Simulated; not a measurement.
**Co3Sn2S2 (R-3m): from the listed cell to zero pressure**

Where does the pressure of Co3Sn2S2 (R-3m) vanish?

Program: an electronic-structure code. Level of theory: DFT PBE, scalar-relativistic, plane waves, PAW. These are calculated values, not measurements.

## 1. The starting structure

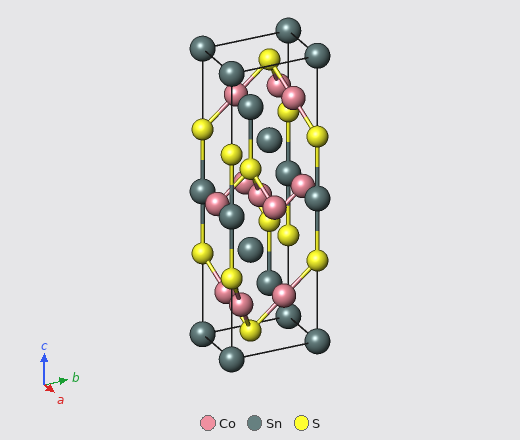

The starting structure, seen slightly off an axis (cobalt pink, tin teal, sulfur yellow). Atoms on the faces are drawn again on the opposite ones. The cell drawn here is the conventional one.

As a file:

```xyz
7
Lattice="2.6787 1.5465 4.3758 -2.6787 1.5465 4.3758 0.0000 -3.0931 4.3758" Properties=species:S:1:pos:R:3 pbc="T T T"
Co    0.0000   -1.5465    2.1879
Co    1.3393    0.7733    2.1879
Co   -1.3393    0.7733    2.1879
Sn    0.0000    0.0000    6.5637
Sn    0.0000    0.0000    0.0000
S     0.0000    0.0000    3.7151
S     0.0000    0.0000    9.4123
```

Starting moments: Co 1.50 μB.

## 2. First run, at the start cell

Contents of input.yaml:

```yaml
crystal:
  lattice:
    - [2.678695, 1.5465452793, 4.3758]
    - [-2.678695, 1.5465452793, 4.3758]
    - [0.0, -3.0930905587, 4.3758]
  atoms:
    - { symbol: Co, position: [0.0, 0.0, 0.5], spin: 1.5 }
    - { symbol: Co, position: [0.5, 0.0, 0.0], spin: 1.5 }
    - { symbol: Co, position: [0.0, 0.5, 0.0], spin: 1.5 }
    - { symbol: Sn, position: [0.5, 0.5, 0.5] }
    - { symbol: Sn, position: [0.0, 0.0, 0.0] }
    - { symbol: S, position: [0.283, 0.283, 0.283] }
    - { symbol: S, position: [0.717, 0.717, 0.717] }
basis:
  ecutwfc: 420
  ecutrho_ratio: 4
kpoints:
  mp_grid: { grid: [8, 8, 8] }
hamiltonian:
  xc: pbe
scf:
  occupations: { method: gaussian, width: 0.05 }
output:
  forces: true
  stress: true
  eigenvalues: true
  populations: true
magnetization:
  spin_polarized: true
relax:
  f_tol: 0.01
  max_steps: 60
  cell: { stress_tol: 0.04 }
```

Launch:

```bash
> dft run input.yaml --threads 4 --pin off --max-ram 10240MiB --backend cpu --events-out ev --progress --plain --runs-dir out
```

Output:

```text
Warning: RAYON_NUM_THREADS=4 ignored (pool sized by the plan → 4); use --threads N
Engine: dft, aarch64-unknown-linux-gnu
Pseudopotentials: kind: paw
Pseudopotential: Co, paw, valence charge 17, recommended cutoff 420 eV (normal), Co.paw
Pseudopotential: Sn, paw, valence charge 14, recommended cutoff 420 eV (normal), Sn.paw
Pseudopotential: S, paw, valence charge 6, recommended cutoff 420 eV (normal), S.paw
Functional definition: PBE
  parameter kappa = 0.804
  parameter beta = 0.06672455060314922
  exchange = pbe_x(kappa = kappa, mu = beta*pi^2/3)
  correlation = pbe_c(beta = beta)
Crystal: 7 atoms, lattice volume = 108.766 Å³
Basis set: ecut = 420 eV, 2109 PW (Γ), exchange–correlation on 72×72×72 points (8 copies of the dense FFT grid, shifted against one another)
Bands: 58, of which v1, the nominal top of the filled ones, is band 46 counted from 1 (45 counted from 0)
Symmetry: 12 space group operations
Space group: R-3m (ITA 166), of the structure as read, at distance tolerance 4.8e-5 Å
Magnetic group: BNS 166.97 (UNI 1327), of the structure as read, at distance tolerance 4.8e-5 Å
k-points: 65 of 512
Non-local potential: Co, projectors of the file, l = 0: 3, l = 1: 2, l = 2: 3, l = 3: 1
Non-local potential: Sn, projectors of the file, l = 0: 2, l = 1: 2, l = 2: 2, l = 3: 2
Non-local potential: S, projectors of the file, l = 0: 2, l = 1: 2, l = 2: 2
PAW form: soft (Blöchl's): semilocal exchange-correlation on the pseudo side does not see the compensation charge
PAW one-centre angular grid: Co, 590 points (default); XC on 64 Gauss nodes
PAW one-centre angular grid: Sn, 590 points (default); XC on 64 Gauss nodes
PAW one-centre angular grid: S, 110 points (default); XC on 64 Gauss nodes
Initial density: superposition of atomic densities (chi_scale 0.1, normalization cell, long waves kept (reshape's long-wave potential 0.01 eV rms))
Starting moments: Σ|m| = 4.5 μB on 3 of 7 sites
Initial wavefunctions: pseudopotential atomic-orbital guess
Functional: x = pbe(κ = 0.804, μ = 0.2195149727645171), c = pbe(β = 0.06672455060314922)
SCF iter   1: F=—  HF=-29226.451754 eV  |F-HF|=—  |Δ(HF+E_count)|=         —  Δρ=5.03e-2 (↑2.96e-2 ↓5.03e-2)  dr2=9.94e0  dr2_m=2.13e-1  M=3.165 μB ∫|m|=3.861 μB  β_m=0.30  ethr=3.10e-3  ⟨swp⟩=6.3  Hψ=29049  notcnv=0  defer=48
Mixer restart at iter 1: flushing history
preconditioner: auto → Kerker (q_TF=auto, 2.648 Å⁻¹)  [metal: Δε(μ)=0.003 eV  Ē_g=13.121 eV  σ=0.050 eV  W_gap=0.04  n_scr=26 (ndim 8)  ℏωp=29.1 eV  f_vac=0.000  D(μ)=14.80/eV (n_scr^D=228)]
spin=Collinear: Kerker preconditioning applied to the charge; magnetization (m = ρ↑ − ρ↓) channel mixes plain (no charge-response kernel on spin).
SCF iter   2: F=—  HF=-29230.224310 eV  |F-HF|=—  |Δ(HF+E_count)|=    3.77e0  Δρ=3.90e-2 (↑1.86e-2 ↓3.90e-2)  dr2=5.90e0  dr2_m=3.43e-1  M=2.799 μB ∫|m|=3.599 μB  β_m=0.62  ethr=3.10e-3  ⟨swp⟩=2.0  Hψ=11400  notcnv=0  defer=698
SCF iter   3: F=—  HF=-29233.414842 eV  |F-HF|=—  |Δ(HF+E_count)|=    3.19e0  Δρ=4.57e-2 (↑8.50e-3 ↓4.57e-2)  dr2=4.15e0  dr2_m=4.97e-1  M=1.738 μB ∫|m|=2.695 μB  β_m=0.15  ethr=3.10e-3  ⟨swp⟩=2.9  Hψ=11320  notcnv=0  defer=663
SCF iter   4: F=—  HF=-29233.282042 eV  |F-HF|=—  |Δ(HF+E_count)|=   1.33e-1  Δρ=3.09e-2 (↑3.09e-2 ↓1.89e-2)  dr2=8.02e-1  dr2_m=5.14e-1  M=1.324 μB ∫|m|=2.331 μB  β_m=0.56  ethr=3.10e-3  ⟨swp⟩=2.4  Hψ=11311  notcnv=0  defer=637
SCF iter   5: F=—  HF=-29233.385339 eV  |F-HF|=—  |Δ(HF+E_count)|=   1.03e-1  Δρ=1.22e-2 (↑1.22e-2 ↓4.00e-3)  dr2=1.13e-1  dr2_m=4.82e-2  M=1.000 μB ∫|m|=1.585 μB  β_m=0.69  ethr=8.82e-4  ⟨swp⟩=2.5  Hψ=12196  notcnv=0  defer=638
SCF iter   6: F=—  HF=-29233.386662 eV  |F-HF|=—  |Δ(HF+E_count)|=         —  Δρ=4.51e-3 (↑4.51e-3 ↓2.53e-3)  dr2=5.23e-2  dr2_m=1.85e-3  M=1.000 μB ∫|m|=1.348 μB  β_m=0.69  ethr=1.24e-4  ⟨swp⟩=2.3  Hψ=10623  notcnv=0  defer=638
Mixer restart at iter 6: flushing history
SCF iter   7: F=—  HF=-29233.386970 eV  |F-HF|=—  |Δ(HF+E_count)|=   3.08e-4  Δρ=6.24e-3 (↑4.82e-3 ↓6.24e-3)  dr2=6.38e-2  dr2_m=6.69e-4  M=1.000 μB ∫|m|=1.322 μB  β_m=0.40  ethr=5.75e-5  ⟨swp⟩=2.0  Hψ=14360  notcnv=0  defer=638
SCF iter   8: F=—  HF=-29233.381236 eV  |F-HF|=—  |Δ(HF+E_count)|=   5.73e-3  Δρ=2.84e-3 (↑1.46e-3 ↓2.84e-3)  dr2=8.01e-3  dr2_m=7.35e-4  M=1.000 μB ∫|m|=1.319 μB  β_m=0.61  ethr=5.75e-5  ⟨swp⟩=2.1  Hψ=11162  notcnv=0  defer=621
SCF iter   9: F=—  HF=-29233.383658 eV  |F-HF|=—  |Δ(HF+E_count)|=   2.42e-3  Δρ=1.36e-3 (↑7.81e-4 ↓1.36e-3)  dr2=3.78e-3  dr2_m=9.48e-5  M=1.000 μB ∫|m|=1.297 μB  β_m=0.75  ethr=8.80e-6  ⟨swp⟩=2.0  Hψ=14381  notcnv=0  defer=621
SCF iter  10: F=—  HF=-29233.383388 eV  |F-HF|=—  |Δ(HF+E_count)|=   2.70e-4  Δρ=2.95e-4 (↑2.95e-4 ↓1.21e-4)  dr2=1.45e-4  dr2_m=1.28e-5  M=1.000 μB ∫|m|=1.291 μB  β_m=0.87  ethr=4.15e-6  ⟨swp⟩=2.0  Hψ=9405  notcnv=0  defer=621
SCF iter  11: F=—  HF=-29233.383406 eV  |F-HF|=—  |Δ(HF+E_count)|=   1.88e-5  Δρ=1.96e-4 (↑1.13e-4 ↓1.96e-4)  dr2=5.31e-5  dr2_m=1.89e-6  M=1.000 μB ∫|m|=1.287 μB  β_m=0.86  ethr=1.59e-7  ⟨swp⟩=2.0  Hψ=10157  notcnv=0  defer=621
SCF iter  12: F=—  HF=-29233.383402 eV  |F-HF|=—  |Δ(HF+E_count)|=   4.15e-6  Δρ=4.28e-5 (↑4.28e-5 ↓1.25e-5)  dr2=3.51e-6  dr2_m=3.91e-7  M=1.000 μB ∫|m|=1.288 μB  β_m=0.93  ethr=5.84e-8  ⟨swp⟩=2.0  Hψ=9283  notcnv=0  defer=621
SCF iter  13: F=—  HF=-29233.383402 eV  |F-HF|=—  |Δ(HF+E_count)|=   9.82e-8  Δρ=1.63e-5 (↑1.63e-5 ↓1.24e-5)  dr2=7.77e-7  dr2_m=6.04e-9  M=1.000 μB ∫|m|=1.288 μB  β_m=0.89  ethr=3.85e-9  ⟨swp⟩=2.0  Hψ=9888  notcnv=0  defer=621
SCF iter  14: F=—  HF=-29233.383402 eV  |F-HF|=—  |Δ(HF+E_count)|=   1.76e-7  Δρ=6.85e-6 (↑6.26e-6 ↓6.85e-6)  dr2=1.73e-7  dr2_m=3.39e-10  M=1.000 μB ∫|m|=1.288 μB  β_m=0.94  ethr=8.54e-10  ⟨swp⟩=2.0  Hψ=11636  notcnv=0  defer=621
SCF iter  15: F=—  HF=-29233.383402 eV  |F-HF|=—  |Δ(HF+E_count)|=   1.51e-8  Δρ=3.76e-6 (↑3.18e-6 ↓3.76e-6)  dr2=4.46e-8  dr2_m=1.18e-10  M=1.000 μB ∫|m|=1.288 μB  β_m=0.97  ethr=1.90e-10  ⟨swp⟩=1.2  Hψ=7573  notcnv=0  defer=621
SCF iter  16: F=-29233.383402 eV  HF=-29233.383402 eV  |F-HF|=1.46e-10  |Δ(HF+E_count)|=   1.87e-9  Δρ=2.76e-7 (↑2.76e-7 ↓1.51e-7)  dr2=1.69e-10  dr2_m=5.53e-12  M=1.000 μB ∫|m|=1.288 μB  ethr=4.91e-11  ⟨swp⟩=9.6  Hψ=32630  notcnv=0
SCF 1 converged in 16 iterations: F = -29233.383402 eV  dr2 = 1.69e-10
relax step   1: F+E_penalty+E_count = -29233.38340226 eV  Δ(F+E_penalty+E_count) = +0.000e0 eV  max|allowed force component| = 4.775e-1 eV/Å  Δτ_max = 0.0000 Å  P = +0.728 GPa  Ω = 108.766 Å³  (16 SCF iters, dr2 threshold 1.00e-7 eV, accepted)
[... from here on, the SCF cycles and remarks between the steps are left out ...]
relax step   2: F+E_penalty+E_count = -29233.39797781 eV  Δ(F+E_penalty+E_count) = -1.458e-2 eV  max|allowed force component| = 5.684e-2 eV/Å  Δτ_max = 0.0392 Å  P = -1.025 GPa  Ω = 111.469 Å³  energy of the carried Pulay correction = -1.413e-3 eV  (9 SCF iters, dr2 threshold 7.00e-7 eV, accepted)
relax step   3: F+E_penalty+E_count = -29233.40267475 eV  Δ(F+E_penalty+E_count) = -4.697e-3 eV  max|allowed force component| = 5.896e-2 eV/Å  Δτ_max = 0.0063 Å  P = -0.274 GPa  Ω = 110.623 Å³  energy of the carried Pulay correction = -9.747e-4 eV  (9 SCF iters, dr2 threshold 7.00e-7 eV, accepted)
relax step   4: F+E_penalty+E_count = -29233.40322733 eV  Δ(F+E_penalty+E_count) = -5.526e-4 eV  max|allowed force component| = 3.979e-2 eV/Å  Δτ_max = 0.0031 Å  P = +0.118 GPa  Ω = 110.413 Å³  energy of the carried Pulay correction = -8.648e-4 eV  (7 SCF iters, dr2 threshold 7.00e-7 eV, accepted)
relax step   5: F+E_penalty+E_count = -29233.40328233 eV  Δ(F+E_penalty+E_count) = -5.500e-5 eV  max|allowed force component| = 5.550e-3 eV/Å  Δτ_max = 0.0019 Å  P = -0.031 GPa  Ω = 110.478 Å³  energy of the carried Pulay correction = -8.991e-4 eV  (7 SCF iters, dr2 threshold 9.89e-8 eV, accepted)
relax step   6: F+E_penalty+E_count = -29233.40329921 eV  Δ(F+E_penalty+E_count) = -1.688e-5 eV  max|allowed force component| = 2.944e-4 eV/Å  Δτ_max = 0.0003 Å  P = -0.004 GPa  Ω = 110.461 Å³  energy of the carried Pulay correction = -8.899e-4 eV  (8 SCF iters, dr2 threshold 5.29e-9 eV, accepted)
relax step   7: F+E_penalty+E_count = -29233.40416529 eV  Δ(F+E_penalty+E_count) = -8.661e-4 eV  max|allowed force component| = 2.487e-4 eV/Å  Δτ_max = 0.0000 Å  P = +0.002 GPa  Ω = 110.461 Å³  stress off target by 6.55e-3 GPa  SCF on the basis re-selected at this cell (its energy is not comparable with the rows above)  (10 SCF iters)
basis re-selected at this cell: Δ(F+E_penalty+E_count) = -8.661e-4 eV, ΔP = +0.006 GPa vs the last step (what re-selecting the basis moved, of the pressure what is left beyond the Pulay correction that the steps carried, after the strain that the cell walked since its last selection, with what the two solves' SCF thresholds leave and, on support functions, any second-order correction that the steps lacked; it is no measure of the basis error at this ecutwfc). This SCF's stress stands 6.55e-3 GPa from its target on what of the cell is left free (relax.cell.stress_tol is 4.00e-2 GPa) and its largest allowed force component is 2.49e-4 eV/Å (relax.f_tol is 1.00e-2 eV/Å): within both
SCF converged after 10 iterations
Magnetization: 1.0000 μB (46.0000 up, 45.0000 down)
Absolute magnetization: 1.2884 μB (∫|ρ↑−ρ↓|, with the PAW one-centre terms)
Spin contamination: 0.0300 ħ² per cell (⟨S²⟩ above its minimum at these occupations)
Per-site moments (μB) at R_I (Å): [(0.3583049213587189, 0.8907862307986697), (0.3583049213587193, 0.8907862307986699), (0.35830492135871933, 0.8907862307986699), (-0.004123552823345463, 1.1119481627540864), (-0.011948435954336019, 1.1096495975918295), (0.0050424364812069146, 0.8907862307986697), (0.005042436481206888, 0.8907862307986697)]
Free energy (F): -29233.404165 eV
Harris-Foulkes:  -29233.404165 eV  (|F-HF|=1.82e-11)
Internal energy: -29233.401801 eV  (E = F + TS)
E sigma→0 (E₀):  -29233.402983 eV
Entropy (-TS):   -0.002364 eV (-0.338 meV/atom)
Fermi energy:    13.822287 eV
--- Per-component energies (eV) ---
  E_band       = -987.865958
  E_kinetic    = 1958.173039
  E_local      = -13514.580796  (includes V_loc(G=0)·N_el)
  E_nonlocal   = 1367.875359
  E_hartree    = 6196.070297
  E_xc         = -1437.537671
  E_vxc        = -984.880881  (∫ρ·V_xc dr)
  E_paw        = -14030.659313  (= ΣΔE_a)
  E_vpaw       = -2206.593604  (= ΣTr[D̂ρ^β])
  E_aug_tail   = 0.000250  (compensation charges beyond the density's cutoff)
  E_ewald      = -9772.742968
  E_smearing   = -0.002364  (= −TS)
  E_closure    = 0.000000  (closes the sum)
  Σ components = -29233.404165   (vs F -29233.404165, Δ=0.00e0)
--- Forces (eV/Å), atoms counted from 1 ---
  atom   1  Co    -0.00000000    -0.00000000    -0.00000000
  atom   2  Co    -0.00000000     0.00000000     0.00000000
  atom   3  Co     0.00000000    -0.00000000     0.00000000
  atom   4  Sn    -0.00000000     0.00000000     0.00000000
  atom   5  Sn    -0.00000000     0.00000000    -0.00000000
  atom   6  S      0.00000000    -0.00000000     0.00024867
  atom   7  S      0.00000000     0.00000000    -0.00024867
  max |Σ_I F_I| component: 9.25e-18 eV/Å
--- Stress (GPa, compression-positive) ---
        0.000234       0.000000      -0.000000
        0.000000       0.000234      -0.000000
       -0.000000      -0.000000       0.006554
  P = ⅓ Tr σ = 0.0023 GPa (0.023 kbar)
--- Band table (eV; the first three rows and the last of 130) ---
  k-point 0 ↑: bands = ["-81.2354", "-81.2253", "-81.2253", "-44.9356", "-44.8708", "-44.8708", "-44.4062", "-44.3870", "-44.3870", "-44.3538", "-44.3538", "-44.3377", "-7.8929", "-7.8929", "-7.8551", "-7.8193", "-7.8193", "-7.7678", "-7.7615", "-7.7615", "-7.6776", "-7.6776", "-1.3200", "0.4792", "5.3773", "7.1635", "7.6564", "7.7720", "7.7720", "9.0735", "9.8584", "9.8584", "11.0410", "11.0410", "11.0861", "11.2091", "11.2091", "11.5730", "11.9511", "11.9511", "12.3767", "12.3767", "12.8026", "12.8948", "12.8948", "13.4276", "13.8454", "13.8454", "13.9141", "14.4729", "17.1334", "17.1334", "17.6040", "17.6040", "17.8683", "22.2869", "23.9678", "23.9678"]
[... 3 lines left out ...]
--- Relaxed structure (6 steps of the walk, 6 accepted, 1 SCFs on fresh bases) ---
  F+E_penalty+E_count = -29233.40416529 eV   max|allowed force component| = 2.487e-4 eV/Å   (the final SCF, on the basis selected at the relaxed cell)
  cell:  # Å, volume = 110.4606 Å³
    - [2.695631909706876, 1.5563238086886957, 4.388292159031108]
    - [-2.695631909706876, 1.5563238086886957, 4.388292159031108]
    - [8.158520097262564e-34, -3.112647617427534, 4.388292159013326]
  atoms:
    - { symbol: Co, position: [2.7755575615628914e-17, 2.7755575615628914e-17, 0.5] }
    - { symbol: Co, position: [0.5, 2.7755575615628914e-17, 0.0] }
    - { symbol: Co, position: [2.7755575615628914e-17, 0.5, 0.0] }
    - { symbol: Sn, position: [0.5000000000000001, 0.5000000000000001, 0.5000000000000001] }
    - { symbol: Sn, position: [7.669143624482964e-20, 7.669143624482928e-20, 7.669143624591217e-20] }
    - { symbol: S, position: [0.28038362521438803, 0.28038362521438803, 0.28038362521438803] }
    - { symbol: S, position: [0.719616374785612, 0.719616374785612, 0.7196163747856119] }
--- Löwdin populations: 7 sites ---
  site symbol       q [e]    m [muB]
     0     Co     16.6000     0.3556
     1     Co     16.6000     0.3556
     2     Co     16.6000     0.3556
     3     Sn     14.0545    -0.0277
     4     Sn     14.0294    -0.0414
     5      S      6.1914     0.0205
     6      S      6.1914     0.0205
  spilling = 0.008057 (of n_electrons = 91.000000)
```

Run time: 4.3 min. Hardware: 4 threads of Arm Neoverse N1, shared host; peak memory 0.91 GiB.

The steps of the relaxation:

```tsv
step	energy from step 1 (meV/atom)	largest force component (eV/Å)	pressure (GPa)	volume (Å³/atom)
1	0.0	0.477	0.73	15.538
2	-2.1	0.057	-1.02	15.924
3	-2.8	0.059	-0.27	15.803
4	-2.8	0.040	0.12	15.773
5	-2.8	0.006	-0.03	15.783
6	-2.8	0.000	0.00	15.780
7	-3.0	0.000	0.00	15.780
```

Step 1 is the start. Step 7 repeats the geometry before it on a plane-wave basis chosen anew for the final cell, which shifts the energy by -0.1 meV/atom. The run keeps the 12 symmetry operations that it found, so it can't reach a distortion that breaks them.

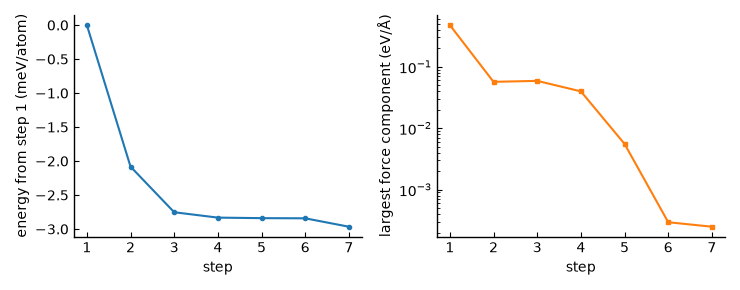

Energy (left) and largest force (right) by step.

This gives: volume 15.780 Å³/atom, pressure 0.00 GPa, metallic, moments in the atoms' spheres Co 0.36 μB.

## 3. Outcome

| quantity | value |
| --- | --- |
| volume | 15.780 Å³/atom |
| pressure | 0.00 GPa |
| conventional cell | a = 5.391 Å, b = 5.391 Å, c = 13.165 Å, α = 90.00°, β = 90.00°, γ = 120.00° |
| gap on the mesh | none (metal) |
| moments in the spheres | Co 0.36 μB |

**Reading.** The volume went from 15.54 to 15.78 Å³/atom (+1.6 %), where 0.00 GPa is left. Only the order of the starting moments is followed; others weren't tried in this session. Spin–orbit coupling is left out, though the cell holds Sn; it can open a gap where p bands cross.
